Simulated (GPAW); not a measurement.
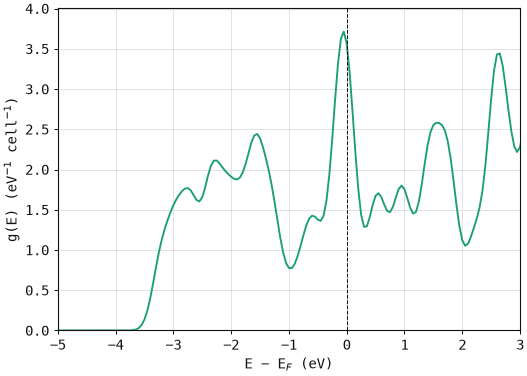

Density of states. Energies are counted from the Fermi level.

System: a slab of Pb, 3 atoms in the cell, the (0 0 1) slab of Pb, cut from the database cell, not relaxed.

```xyz
3
Lattice="3.4800 0.0000 0.0000 -1.7400 3.0138 0.0000 0.0000 0.0000 20.5900" Properties=species:S:1:pos:R:3 pbc="T T T"
Pb    0.0000    2.0092    7.5000
Pb    1.7400    1.0046   10.2950
Pb    0.0000    2.0092   13.0900
```

Computed with GPAW: RPBE, the program's PAW data sets (release 1.2.1) made for this functional, no spin polarisation, no spin-orbit coupling, 9×9×1 k mesh in the self-consistent step, 450 eV cutoff, Fermi-Dirac smearing of 0.05 eV.

Q: Metal or insulator, and how many states lie at the Fermi level?

A: It is a metal. The density of states is about 3.4 per eV and cell at the Fermi level (mean within 0.1 eV) and changes fast nearby: within 0.3 eV it runs from 1.3 to 3.7 per eV and cell.

The density of states was taken on a 13×13×1 mesh with a broadening of 0.2 eV. Spin-orbit coupling is left out, which matters for Pb.

The GPAW run behind this (3 atoms in its input) took 2.5 min (wall time) on one thread of Arm Neoverse V1. The host was shared with other jobs, which can slow a run.
